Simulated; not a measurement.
# The substitutional impurity Cl_O in SiO2 (P3_221) at charge 0, part 3 of 3

How does the lattice of SiO2 (P3_221) respond to Cl_O at charge 0, and which states lie at the filling edge? The model is a cell of 72 host atoms with 1 O taken out and 1 Cl put in.

Plane-wave PAW DFT, PBEsol and r2SCAN; relaxation and single points of a defect supercell.

So far. Step 3 (Single point): Under PBEsol at the first k-point of a 2×2×2 shifted mesh, the highest filled state is spin up, spread over 3 of 72 atoms, and the lowest empty one, 1.46 eV above it, is spin down, spread over 4 of 72 atoms.

**4. Levels and charges at this geometry, r2SCAN**

Level of this step: plane-wave PAW DFT, r2SCAN; single point of a neutral defect supercell on the structure relaxed with PBEsol; PAW set soft_1.

r2SCAN on the same structure is run to see how far the result rests on the functional, though not on the errors that semilocal functionals share; the sampling changes too, to one point at (¼, ¼, ¼), so differences hold both changes. This run also reports how far each state near the gap is spread, and the spin density at the nuclei.

The sampling is now one point at (¼, ¼, ¼).

The input, q0_M1.r2scan/input.yaml:

```yaml
crystal:
  checkpoint: "../q0_M1.relax.run"
  host: checkpoint
basis:
  ecutwfc: 500
  xc_grid: 2
hamiltonian:
  xc: r2scan
  pseudopotentials: { kind: paw, paw: { folder: soft_1 } }
kpoints:
  mp_grid: { grid: [1, 1, 1], shift: [0.25, 0.25, 0.25] }
magnetization:
  spin_polarized: true
  initial_magnetization: 1
  spin_locking: { lock_magnetization: hard }
scf:
  occupations: { method: fermi_dirac, width: 0.01 }
  max_iter: 80
output:
  forces: true
  eigenvalues: true
  charged_corrections:
    epsilon: [2.49, 2.49, 2.52]
    static_epsilon: [4.63, 4.63, 4.85]
    defect_position: [0.293754, 0.427321, 0.440657]
  eigenstates: { localisation: true }
  populations: true
  efg: {}
  band_densities: [{ bands: [v1, v1] }, { bands: [c1, c1] }]
  write_density: true
  write_potential: true
  volumetric_format: npy
checkpoint:
  write: "../q0_M1.r2scan.run"
  compress: false
  write_wavefunctions: false
  write_every: 100000
```

On the command line:

```console
dft run input.yaml --threads 4 --pin off --max-ram 7536MiB --backend cpu --events-out ev --progress --plain --runs-dir out
```

Numbers of over 12 decimals in the logs are rounded to 6 here.

Output:

```text
[...]
Warning: This run holds its total moment fixed (magnetization.spin_locking.lock_magnetization: hard) and mixes its density by anderson or broyden (scf.mixing.algorithm, typed or taken by auto). [...]
[...]
Crystal: 72 atoms, lattice volume = 923.038 Å³
Basis set: ecut = 500 eV, 23415 PW (Γ), exchange–correlation on 150×150×160 points (8 copies of the dense FFT grid, shifted against one another)
Bands: 265, of which v1, the nominal top of the filled ones, is band 193 counted from 1 (192 counted from 0)
Symmetry: 1 space group operations
[...]
k-points: 1
[...]
Starting moments: Σ|m| = 1 μB on 72 of 72 sites
[...]
--- Löwdin populations: 72 sites ---
  site symbol       q [e]    m [muB]
     0     Si      2.1996     0.0005
     1     Si      2.2028     0.0002
  [... 1 atom left out ...]
     3      O      6.7729     0.0012
     4     Cl      7.1131     0.0895
  [... 1 atom left out ...]
     6      O      6.7786     0.0291
  [... 3 atoms left out ...]
    10     Si      2.7031     0.6806
  [... 3 atoms left out ...]
    14      O      6.7677     0.0939
  [... 1 atom left out ...]
    16      O      6.7909     0.0154
  [... 3 atoms left out ...]
    20     Si      2.3475    -0.0034
  [... 3 atoms left out ...]
    24      O      6.7774    -0.0005
  [... 1 atom left out ...]
    26      O      6.7871     0.0007
  [... 8 atoms left out ...]
    35      O      6.7901     0.0015
  [... 36 atoms left out ...]
  spilling = 0.013646 (of n_electrons = 385.000000)
--- Band densities, each state counted as filled ---
  window                                       electrons  max residual (eV)  cut levels
  bands: [v1, v1]                    1.000000 + 1.000000             1.2e-4           0
  bands: [c1, c1]                    1.000000 + 1.000000             5.6e-5           0
[key lines of the parts left out:]
SCF converged after 14 iterations
Magnetization: 1.0000 μB (193.0000 up, 192.0000 down)
Free energy (F): -43233.612567 eV
Fermi energy:    6.944725 (↑ 7.558594, ↓ 5.133889) eV
```

Wall time 1.8 min (4 threads of Arm Neoverse V1, shared host); peak memory 3.5 GiB; 6.9 min of CPU time.

Under r2SCAN at one point at (¼, ¼, ¼) the largest force component on this structure is 0.39 eV/Å, so it isn't at rest in these settings.

Under r2SCAN at one point at (¼, ¼, ¼), the highest filled state is spin up, spread over 3 of 72 atoms, and the lowest empty one, 2.46 eV above it, is spin down, spread over 4 of 72 atoms.

The largest moments in the atoms' spheres: Si11 0.11, Cl5 0.08, O15 0.08, O7 0.03, O17 0.02, O53 0.00 μB.

Contact couplings A = (2/3) μ0 ge μB gN μN ρs / (2S h), for each element's most abundant magnetic isotope:

```csv
atom,isotope,distance from the centre (Å),contact spin density (e/Å³),A (MHz)
Si11,29Si,1.79,10.3,-1359.5
Cl5,35Cl,1.12,1.62,105.5
O7,17O,2.71,1.05,-94.6
O15,17O,3.07,0.691,-62.1
O17,17O,2.64,0.467,-42.0
```

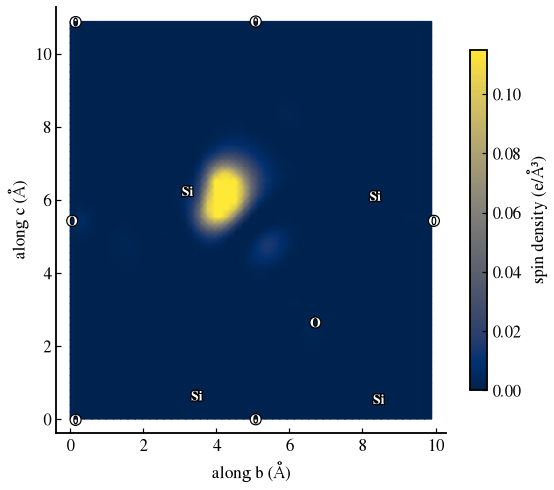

Spin density in the bc plane at fractional x = 0.294, through the centre, with atoms of Si and O within 0.45 Å of it.

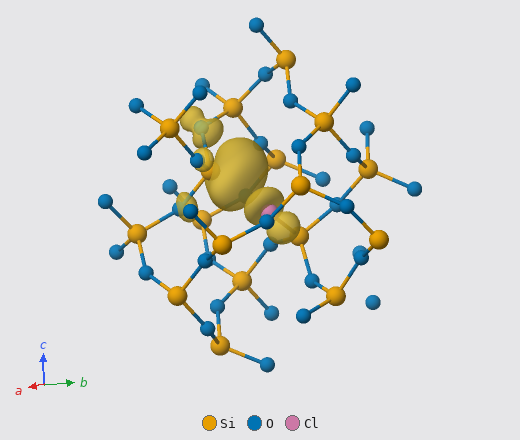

Surface of spin density = 0.029 e/Å³, which holds about 70 % of the integral of its size. Atoms within 5.5 Å of the centre are drawn. Bonds to atoms that aren't drawn are left out.

From the caveats of place-levels on the PBEsol run of this state at a 2×2×2 shifted mesh, each cut to its opening words:

- charge 0 (1 μB): its displacements don't fall off away from the defect: farther atoms stand 0.094 Å off the host's places
- charge 0 (1 μB): flagged: stability check not made

**5. Summary of results**

| Item | Value |
| --- | --- |
| charge | 0 |
| total moment | 1.00 μB, locked in the input |
| energy gained in the first finished relaxation of this state as set up | 12.40 eV, from the randomly displaced start |
| largest displacement from the ideal sites (PBEsol) | 1.12 Å |
| neighbours of Cl5 (PBEsol) | Si 2.05, Si 2.60, O 2.75, O 2.79, O 2.88, O 2.96, O 3.00 Å |
| move of Cl5 off its site | 1.12 Å |
| highest filled state at the first k-point (PBEsol, 2×2×2 shifted mesh) | spin up, spread over 3 of 72 atoms |
| lowest empty state at the first k-point (PBEsol, 2×2×2 shifted mesh) | 1.46 eV above it, spin down, spread over 4 of 72 atoms |
| largest contact hyperfine coupling (PBEsol, 2×2×2 shifted mesh) | -1276 MHz (29Si, Si11) |
| highest filled state at the first k-point (r2SCAN, one point at (¼, ¼, ¼)) | spin up, spread over 3 of 72 atoms |
| lowest empty state at the first k-point (r2SCAN, one point at (¼, ¼, ¼)) | 2.46 eV above it, spin down, spread over 4 of 72 atoms |

In words: At charge 0 the cell relaxes by 12.40 eV from its start (a figure that depends in part on that start) in its first finished relaxation; after the last one (PBEsol) atoms stand up to 1.12 Å from the ideal sites; at the first k-point (PBEsol, 2×2×2 shifted mesh) the highest filled state is spread over 3 of 72 atoms and the lowest empty one lies 1.46 eV above it. place-levels (PBEsol) holds charge 0 at 1 μB, and puts (+1/0) at 4.62 eV above the valence top, with a gap of 5.72 eV. The energy fell by 12.405 eV from the randomly displaced start; against the sites as typed, Cl5 ends farthest off, by 1.12 Å, once the mean shift is taken out. Cl5 ends 1.12 Å from where it was put, so the defect's name tells the start alone. Keep in mind (PBEsol results): PBEsol makes the gap too small and tends to spread out bound carriers.

[Logs are printed without paths, hosts, clocks, repeated set-up lines and the standing remarks that a program may print on its own settings, such as how far it seeks lower states.]

[Hosts, paths, dates, database ids (printed as entryN), source tags and the programs' standing remarks are cut or masked in the printed files.]

[A defect's name tells the site on which it was built; relaxed atoms can leave that site.]

[For some hosts the program warned that the k-mesh of the response run may be too coarse for force constants and the static dielectric constant; such warnings are not shown here.]
